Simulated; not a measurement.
# LiH: elastic constants, part 4 of 4

Aim: the elastic tensor from the stress of slightly strained cells, and the moduli that follow. Runs: cell and atoms relaxed (PAW); reference run (PAW); ions clamped (PAW); cell relaxed at 10 GPa (PAW); at 10 GPa (PAW); strain amplitude 0.0002 (PAW).

DFT PBEsol. The steps go on from the part before.

### Step 6. At 10 GPa, PAW

Contents of input.yaml:

```yaml
crystal:
  lattice:
    - [0.0, 1.86455043555, 1.86455043555]
    - [1.86455043555, 0.0, 1.86455043555]
    - [1.86455043555, 1.86455043555, 0.0]
  atoms:
    - { symbol: Li, position: [0.0, 0.0, 0.0] }
    - { symbol: H, position: [0.5, 0.5, 0.5] }
kpoints:
  mp_grid: { grid: [10, 10, 10] }
scf:
  occupations: { method: fixed }
hamiltonian:
  xc: pbesol
  pseudopotentials: { kind: paw }
elastic:
  mode: relaxed_ion
  stencil: two_point
  amplitude: 0.005
```

Command:

```sh
$ dft run input.yaml --threads 1 --pin off --max-ram 2560MiB --backend cpu --events-out ev --progress --plain --runs-dir out
```

Log:

```text
Engine: dft
Pseudopotentials: kind: paw
Pseudopotential: Li, paw, valence charge 3, recommended cutoff 420 eV (normal), Li.paw
Pseudopotential: H, paw, valence charge 1, recommended cutoff 420 eV (normal), H.paw
Functional definition: PBEsol
  exchange = pbesol_x
  correlation = pbesol_c
Crystal: 2 atoms, lattice volume = 12.964 Å³
Basis set: ecut = 420 eV, 259 PW (Γ), exchange–correlation on 36×36×36 points (8 copies of the dense FFT grid, shifted against one another)
Bands: 6, of which v1, the nominal top of the filled ones, is band 2 counted from 1 (1 counted from 0)
Symmetry: 48 space group operations
Space group: Fm-3m (ITA 225), of the structure as read, at distance tolerance 2.3e-5 Å
k-points: 47 of 1000
Non-local potential: Li, projectors of the file, l = 0: 3, l = 1: 2, l = 2: 1
Non-local potential: H, projectors of the file, l = 0: 2, l = 1: 1
PAW form: soft (Blöchl's): semilocal exchange-correlation on the pseudo side does not see the compensation charge
PAW one-centre angular grid: Li, 110 points (default); XC on 64 Gauss nodes
PAW one-centre angular grid: H, 110 points (default); XC on 64 Gauss nodes
Initial density: superposition of atomic densities (neutral atoms: chi_scale 0, normalization atom), corrected by the library's trained network
Initial wavefunctions: pseudopotential atomic-orbital guess
Functional: x = pbesol(κ = 0.804, μ = 0.12345679012345678), c = pbesol(β = 0.046)
SCF iter   1: F=—  HF=-219.430509 eV  |F-HF|=—  |Δ(HF+E_count)|=         —  Δρ=9.22e-3  dr2=6.78e-3  ethr=1.77e-3  ⟨swp⟩=3.6  Hψ=1945  notcnv=0  defer=78
preconditioner: auto → none  [insulator: Δε(μ)=2.426 eV  Ē_g=15.972 eV  n_scr=0 (ndim 8)  ℏωp=14.6 eV  f_vac=0.000  ε∞_Penn≈1.8]
SCF iter   2: F=—  HF=-219.427872 eV  |F-HF|=—  |Δ(HF+E_count)|=   2.64e-3  Δρ=3.53e-3  dr2=9.57e-4  ethr=1.70e-4  ⟨swp⟩=1.2  Hψ=669  notcnv=0  defer=62
SCF iter   3: F=—  HF=-219.427449 eV  |F-HF|=—  |Δ(HF+E_count)|=   4.23e-4  Δρ=1.47e-4  dr2=2.09e-6  ethr=2.39e-5  ⟨swp⟩=2.7  Hψ=394  notcnv=0  defer=46
SCF iter   4: F=—  HF=-219.427444 eV  |F-HF|=—  |Δ(HF+E_count)|=   5.35e-6  Δρ=4.79e-5  dr2=1.84e-7  ethr=5.22e-8  ⟨swp⟩=2.1  Hψ=338  notcnv=0
SCF iter   5: F=—  HF=-219.427445 eV  |F-HF|=—  |Δ(HF+E_count)|=   8.26e-7  Δρ=6.30e-6  dr2=2.83e-9  ethr=4.61e-9  ⟨swp⟩=1.1  Hψ=288  notcnv=0
SCF iter   6: F=—  HF=-219.427445 eV  |F-HF|=—  |Δ(HF+E_count)|=  7.29e-10  Δρ=4.38e-7  dr2=1.41e-11  ethr=7.07e-11  ⟨swp⟩=1.8  Hψ=328  notcnv=0
SCF iter   7: F=-219.427445 eV  HF=-219.427445 eV  |F-HF|=5.68e-14  |Δ(HF+E_count)|=  3.55e-12  Δρ=2.74e-8  dr2=5.61e-14  ethr=1.00e-12  ⟨swp⟩=2.7  Hψ=896  notcnv=0
SCF 1 converged in 7 iterations: F = -219.427445 eV  dr2 = 5.61e-14
Crystal: 2 atoms, lattice volume = 12.900 Å³
Symmetry: 16 space group operations
k-points: 102 of 1000
Initial density: handed on by an earlier stage of this run
Initial wavefunctions: those handed on with the density
iter 1 solved again at ethr=5.74e-7 eV; its pass at ethr=3.10e-3 eV (dr2=2.30e-5 eV) is discarded
SCF iter   1: F=—  HF=-219.423239 eV  |F-HF|=—  |Δ(HF+E_count)|=         —  Δρ=4.75e-4  dr2=2.35e-5  ethr=5.74e-7  ⟨swp⟩=2.1  Hψ=5275  notcnv=0  defer=133
preconditioner: auto → none  [insulator: Δε(μ)=2.457 eV  Ē_g=16.066 eV  n_scr=0 (ndim 8)  ℏωp=14.6 eV  f_vac=0.000  ε∞_Penn≈1.8]
SCF iter   2: F=—  HF=-219.423230 eV  |F-HF|=—  |Δ(HF+E_count)|=   8.69e-6  Δρ=1.79e-4  dr2=3.38e-6  ethr=5.74e-7  ⟨swp⟩=1.0  Hψ=612  notcnv=0
SCF iter   3: F=—  HF=-219.423229 eV  |F-HF|=—  |Δ(HF+E_count)|=   4.22e-7  Δρ=2.20e-5  dr2=3.94e-8  ethr=8.46e-8  ⟨swp⟩=1.1  Hψ=624  notcnv=0
SCF iter   4: F=—  HF=-219.423230 eV  |F-HF|=—  |Δ(HF+E_count)|=   6.46e-8  Δρ=3.74e-7  dr2=1.11e-11  ethr=9.85e-10  ⟨swp⟩=1.0  Hψ=612  notcnv=0
SCF iter   5: F=—  HF=-219.423230 eV  |F-HF|=—  |Δ(HF+E_count)|=  4.57e-11  Δρ=6.31e-8  dr2=3.33e-13  ethr=1.00e-12  ⟨swp⟩=4.0  Hψ=1530  notcnv=0
SCF iter   6: F=-219.423230 eV  HF=-219.423230 eV  |F-HF|=2.84e-14  |Δ(HF+E_count)|=  1.42e-13  Δρ=1.38e-8  dr2=1.73e-14  ethr=1.00e-12  ⟨swp⟩=3.5  Hψ=1373  notcnv=0
SCF 2 converged in 6 iterations: F = -219.423230 eV  dr2 = 1.73e-14
Crystal: 2 atoms, lattice volume = 13.029 Å³
iter 1 solved again at ethr=7.86e-10 eV; its pass at ethr=3.10e-3 eV (dr2=3.14e-8 eV) is discarded
SCF iter   1: F=—  HF=-219.431330 eV  |F-HF|=—  |Δ(HF+E_count)|=         —  Δρ=9.47e-5  dr2=3.50e-8  ethr=7.86e-10  ⟨swp⟩=2.0  Hψ=5282  notcnv=0  defer=104
preconditioner: auto → none  [insulator: Δε(μ)=2.454 eV  Ē_g=15.967 eV  n_scr=0 (ndim 8)  ℏωp=14.5 eV  f_vac=0.000  ε∞_Penn≈1.8]
SCF iter   2: F=—  HF=-219.431327 eV  |F-HF|=—  |Δ(HF+E_count)|=   2.63e-6  Δρ=4.72e-5  dr2=7.43e-9  ethr=7.86e-10  ⟨swp⟩=2.0  Hψ=803  notcnv=0  defer=104
SCF iter   3: F=—  HF=-219.431328 eV  |F-HF|=—  |Δ(HF+E_count)|=   4.16e-7  Δρ=2.49e-6  dr2=2.06e-11  ethr=1.86e-10  ⟨swp⟩=2.0  Hψ=717  notcnv=0  defer=104
SCF iter   4: F=—  HF=-219.431328 eV  |F-HF|=—  |Δ(HF+E_count)|=   1.19e-9  Δρ=8.86e-8  dr2=2.33e-13  ethr=5.14e-13 (applied; sched 1.00e-12)  ⟨swp⟩=2.6  Hψ=794  notcnv=0  defer=104
SCF iter   5: F=-219.431328 eV  HF=-219.431328 eV  |F-HF|=8.53e-14  |Δ(HF+E_count)|=  1.14e-12  Δρ=1.20e-8  dr2=4.45e-15  ethr=1.00e-12  ⟨swp⟩=3.0  Hψ=1331  notcnv=0
SCF 3 converged in 5 iterations: F = -219.431328 eV  dr2 = 4.45e-15
Symmetry: 8 space group operations
k-points: 171 of 1000
iter 1 solved again at ethr=1.55e-8 eV; its pass at ethr=3.10e-3 eV (dr2=6.21e-7 eV) is discarded
SCF iter   1: F=—  HF=-219.427388 eV  |F-HF|=—  |Δ(HF+E_count)|=         —  Δρ=8.52e-5  dr2=6.49e-7  ethr=1.55e-8  ⟨swp⟩=2.0  Hψ=9006  notcnv=0  defer=203
preconditioner: auto → none  [insulator: Δε(μ)=2.514 eV  Ē_g=16.015 eV  n_scr=0 (ndim 8)  ℏωp=14.6 eV  f_vac=0.000  ε∞_Penn≈1.8]
SCF iter   2: F=—  HF=-219.427384 eV  |F-HF|=—  |Δ(HF+E_count)|=   3.68e-6  Δρ=4.28e-5  dr2=1.63e-7  ethr=1.55e-8  ⟨swp⟩=1.0  Hψ=1026  notcnv=0  defer=204
SCF iter   3: F=—  HF=-219.427384 eV  |F-HF|=—  |Δ(HF+E_count)|=   3.00e-8  Δρ=5.38e-7  dr2=9.66e-12  ethr=4.08e-9  ⟨swp⟩=1.0  Hψ=1026  notcnv=0  defer=205
SCF iter   4: F=—  HF=-219.427384 eV  |F-HF|=—  |Δ(HF+E_count)|=  4.72e-12  Δρ=1.60e-7  dr2=7.02e-13  ethr=1.00e-12  ⟨swp⟩=4.0  Hψ=2567  notcnv=0
SCF iter   5: F=-219.427384 eV  HF=-219.427384 eV  |F-HF|=2.84e-14  |Δ(HF+E_count)|=  2.22e-12  Δρ=1.77e-8  dr2=9.62e-15  ethr=1.00e-12  ⟨swp⟩=3.5  Hψ=2311  notcnv=0
SCF 4 converged in 5 iterations: F = -219.427384 eV  dr2 = 9.62e-15
iter 1 solved again at ethr=4.58e-10 eV; its pass at ethr=3.10e-3 eV (dr2=1.83e-8 eV) is discarded
SCF iter   1: F=—  HF=-219.427386 eV  |F-HF|=—  |Δ(HF+E_count)|=         —  Δρ=8.20e-5  dr2=1.82e-8  ethr=4.58e-10  ⟨swp⟩=1.5  Hψ=8776  notcnv=0  defer=173
SCF iter   2: F=—  HF=-219.427384 eV  |F-HF|=—  |Δ(HF+E_count)|=   2.79e-6  Δρ=4.10e-5  dr2=4.53e-9  ethr=4.55e-10  ⟨swp⟩=2.3  Hψ=1368  notcnv=0  defer=173
SCF iter   3: F=—  HF=-219.427384 eV  |F-HF|=—  |Δ(HF+E_count)|=   2.95e-7  Δρ=4.27e-7  dr2=7.09e-12  ethr=1.13e-10  ⟨swp⟩=2.0  Hψ=1253  notcnv=0  defer=173
SCF iter   4: F=—  HF=-219.427384 eV  |F-HF|=—  |Δ(HF+E_count)|=  2.00e-11  Δρ=1.30e-7  dr2=6.85e-13  ethr=1.77e-13 (applied; sched 1.00e-12)  ⟨swp⟩=2.5  Hψ=1336  notcnv=0  defer=173
SCF iter   5: F=-219.427384 eV  HF=-219.427384 eV  |F-HF|=2.84e-14  |Δ(HF+E_count)|=  2.13e-12  Δρ=4.91e-9  dr2=1.44e-15  ethr=1.00e-12  ⟨swp⟩=3.6  Hψ=2341  notcnv=0
SCF 5 converged in 5 iterations: F = -219.427384 eV  dr2 = 1.44e-15
SCF converged after 7 iterations
Free energy (F): -219.427445 eV
Harris-Foulkes:  -219.427445 eV  (|F-HF|=5.68e-14)
Internal energy: -219.427445 eV  (E = F + TS)
E sigma→0 (E₀):  -219.427445 eV
Fermi energy:    2.100954 eV
--- Per-component energies (eV) ---
  E_band       = -84.570794
  E_kinetic    = 37.577718
  E_local      = -115.814839  (includes V_loc(G=0)·N_el)
  E_nonlocal   = -31.483686
  E_hartree    = 32.134976
  E_xc         = -20.551734
  E_vxc        = -26.757677  (∫ρ·V_xc dr)
  E_paw        = -20.144439  (= ΣΔE_a)
  E_vpaw       = -12.361108  (= ΣTr[D̂ρ^β])
  E_aug_tail   = -0.001155  (compensation charges beyond the density's cutoff)
  E_ewald      = -101.144286
  E_smearing   = -0.000000  (= −TS)
  E_closure    = -0.000000  (closes the sum)
  Σ components = -219.427445   (vs F -219.427445, Δ=0.00e0)
--- Forces (eV/Å), atoms counted from 1 ---
  atom   1  Li    -0.00000000     0.00000000     0.00000000
  atom   2  H      0.00000000    -0.00000000     0.00000000
  max |Σ_I F_I| component: 1.13e-30 eV/Å
--- Stress (GPa, compression-positive) ---
        9.998735      -0.000000       0.000000
       -0.000000       9.998735       0.000000
        0.000000      -0.000000       9.998735
  P = ⅓ Tr σ = 9.9987 GPa (99.987 kbar)
--- Band table (eV; the first three rows and the last of 47) ---
  k-point 0: bands = ["-41.5328", "-4.2911", "21.2329", "22.1751", "22.1751", "22.1751"]
  k-point 1: bands = ["-41.5223", "-4.1061", "18.8579", "21.4460", "21.6760", "21.6760"]
  k-point 2: bands = ["-41.4949", "-3.5620", "14.7854", "20.0523", "20.9021", "20.9021"]
  k-point 46: bands = ["-41.3898", "1.7582", "6.3154", "8.4227", "15.4076", "22.2039"]
--- Elastic constants: 2 strain directions × 2 members + reference (group order 48) ---
  dense FFT box of the reference and of every strained cell: 18×18×18
  strains applied: 11, 23; error gains: componentwise 1.00 (the most a stress slope's error grows in a printed constant), spectral 1.73 (1 for all six strains in a standard setting)
  C = ∂σ_k/∂η_j (tension-positive GPa; Voigt order 11 22 33 23 13 12):
       165.368     19.143     19.143      0.000      0.000      0.000
        19.143    165.368     19.143      0.000      0.000     -0.000
        19.143     19.143    165.368      0.000     -0.000     -0.000
         0.000      0.000      0.000     59.250      0.000     -0.000
         0.000      0.000     -0.000     -0.000     59.250      0.000
         0.000     -0.000      0.000     -0.000     -0.000     59.250
  reference stress σ⁰ (GPa):     -9.999     -9.999     -9.999      0.000     -0.000      0.000
  C* (energy form; C + prestress term) asymmetry max|C*_kj − C*_jk| = 1.066e-14 GPa — a small one proves nothing (zero by symmetry where the batch's group is 432, −43m or m−3m); a large one is finite-difference/SCF noise where every solve meets its electron count
  moduli (Voigt/Reuss/Hill, GPa): K = 67.88/67.88/67.88   G = 64.79/64.11/64.45   E = 146.88   ν = 0.139
  mechanically stable: yes (min eigenvalue of sym C = 59.25 GPa)
  strain η (Voigt 11):  stress-route row diagonal C_11 = 165.37 GPa, energy-path curvature d²(F+E_count+ΔE)/dδ²/Ω₀ = 165.32 GPa
         δ    σ_11 (GPa)             F (eV)   n_scf  n_hpsi   n_pw
    -5.000e-3     -10.8410        -219.4232295       6   11046    265   relax 0 steps, max|allowed force component| 5.30e-31 eV/Å
     5.000e-3      -9.1873        -219.4313275       5    9949    271   relax 0 steps, max|allowed force component| 4.01e-32 eV/Å
  strain η (Voigt 23):  stress-route row diagonal C_44 = 59.25 GPa, energy-path curvature d²(F+E_count+ΔE)/dδ²/Ω₀ = 64.34 GPa
         δ    σ_23 (GPa)             F (eV)   n_scf  n_hpsi   n_pw
    -5.000e-3      -0.2962        -219.4273840       5   17652    271   relax 0 steps, max|allowed force component| 2.96e-31 eV/Å
     5.000e-3       0.2962        -219.4273840       5   16792    271   relax 0 steps, max|allowed force component| 1.16e-30 eV/Å
```

Run time: 4.2 s. Hardware: 1 thread of Arm Neoverse V1, shared host; peak memory 0.26 GiB.

C in GPa (Voigt order xx, yy, zz, yz, xz, xy):

```
165.4  19.1  19.1   0.0   0.0   0.0
 19.1 165.4  19.1   0.0   0.0   0.0
 19.1  19.1 165.4   0.0   0.0   0.0
  0.0   0.0   0.0  59.2   0.0   0.0
  0.0   0.0   0.0   0.0  59.2   0.0
  0.0   0.0   0.0   0.0   0.0  59.2
```

### Step 7. Strain amplitude 0.0002, PAW

Contents of input.yaml:

```yaml
crystal:
  lattice:
    - [0.0, 1.99037050277, 1.99037050277]
    - [1.99037050277, 0.0, 1.99037050277]
    - [1.99037050277, 1.99037050277, 0.0]
  atoms:
    - { symbol: Li, position: [0.0, 0.0, 0.0] }
    - { symbol: H, position: [0.5, 0.5, 0.5] }
kpoints:
  mp_grid: { grid: [10, 10, 10] }
scf:
  occupations: { method: fixed }
hamiltonian:
  xc: pbesol
  pseudopotentials: { kind: paw }
elastic:
  mode: relaxed_ion
  stencil: two_point
  amplitude: 0.0002
```

Command:

```sh
$ dft run input.yaml --threads 1 --pin off --max-ram 2560MiB --backend cpu --events-out ev --progress --plain --runs-dir out
```

Log, shortened:

```text
Warning: elastic: elastic.amplitude = 2e-4 is under 1e-3, the smallest value that the input manual advises. Under elastic.basis: reselect (the default) a strained cell's stress can jump where the strain carries plane waves across the cutoff. Elastic constants are stress differences [...]
[... 4 set-up lines as earlier in the session ...]
[...]
     2.000e-4       0.0411        -219.5031732       5    9772    331   relax 0 steps, max|allowed force component| 1.20e-30 eV/Å
  strain η (Voigt 23):  stress-route row diagonal C_44 = 48.25 GPa, energy-path curvature d²(F+E_count+ΔE)/dδ²/Ω₀ = 50.98 GPa
         δ    σ_23 (GPa)             F (eV)   n_scf  n_hpsi   n_pw
    -2.000e-4      -0.0096        -219.5031752       5   16493    331   relax 0 steps, max|allowed force component| 1.89e-30 eV/Å
     2.000e-4       0.0096        -219.5031752       5   16489    331   relax 0 steps, max|allowed force component| 2.51e-30 eV/Å
```

Run time: 4.4 s. Hardware: 1 thread of Arm Neoverse V1, shared host; peak memory 0.27 GiB.

These settings are unsound, so nothing is quoted from this run.

### Step 8. All runs together

| run | C11 | C12 | C44 | K | G | E | Poisson ratio |
| --- | --- | --- | --- | --- | --- | --- | --- |
| ions relaxed, PAW | 90.1 | 10.4 | 48.3 | 37.0 | 44.7 | 95.6 | 0.069 |
| ions clamped, PAW | 90.1 | 10.4 | 48.3 | 37.0 | 44.7 | 95.6 | 0.069 |
| at 10 GPa, PAW | 165.4 | 19.1 | 59.2 | 67.9 | 64.5 | 146.9 | 0.139 |

Constants and moduli in GPa; K, G and E are Hill averages.

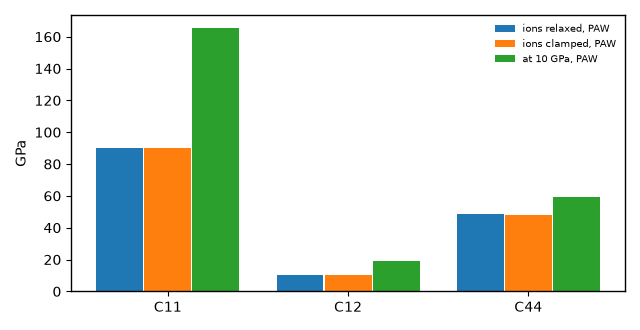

Elastic constants by run.

### Step 9. What came out

The summary covers parts 1 to 4.

```
                           quantity           value
                          C11 (PAW)          90 GPa
                          C12 (PAW)          10 GPa
                          C44 (PAW)          48 GPa
    bulk, shear and Young's modulus  37, 45, 96 GPa
Debye temperature from sound speeds          1191 K
         universal anisotropy index            0.04
```

What this shows: All eigenvalues are positive, so the crystal is mechanically stable; by PAW K = 37 and G = 45 GPa, K/G = 0.83, on the brittle side of Pugh's rough line at 1.75, which was drawn for metals. Young's modulus runs from 88 to 101 GPa with direction. Clamping the ions changes no constant by more than 1 GPa. At 10 GPa K rises to 68 GPa. Cautions: frozen-core PAW files fitted under PBE, their cores solved anew for the functional of the run.
